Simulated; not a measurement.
# Majority and minority bands of monolayer VBrO

A single sheet of VBrO, cut from the crystal (space group Pmmn), with relaxed atoms (a = 3.380 Å and b = 3.775 Å in the plane). The run ends with a net moment of 4.0 μB a cell. Taken from a PBEsol+U calculation by the program (a plane-wave cutoff of 420 eV and 8 × 8 × 1 k-points). Zero is the highest filled state on the path.

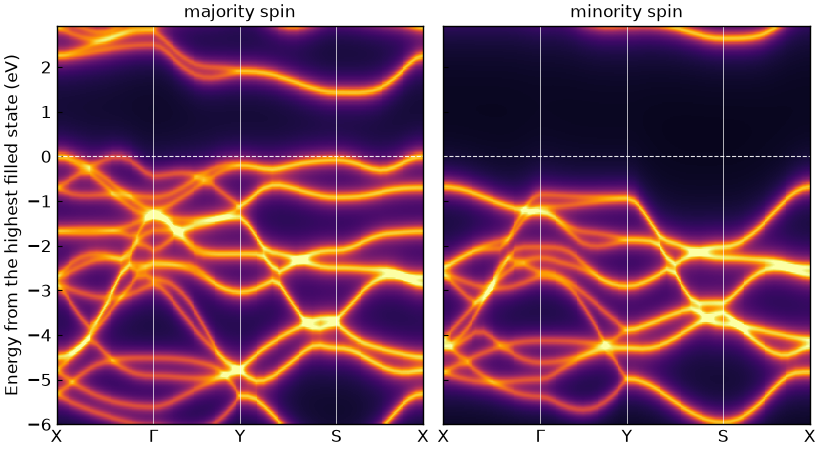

Both spins have a gap on this path: 1.43 eV for the majority, 3.32 eV for the minority. At Γ, 15 majority and 12 minority levels are filled in the window shown. The state was reached from one start with parallel moments; other magnetic orders weren't compared here. For this picture levels are drawn 200 meV wide (full width at half height), and joined by number between the computed points, so a crossing can look like a narrow gap; bright means much weight. Whether VBrO takes this crystal structure at room conditions isn't tested here. Spin–orbit coupling is left out.

Run time: 2.7 min on 4 threads of AMD EPYC 7R13 (Zen 3), shared host (SCF, states at listed k-points, fields at the nuclei and DOS, PBEsol+U, spin-polarised, VBrO, 6 atoms, k-mesh 8×8×1, cutoff 420 eV).
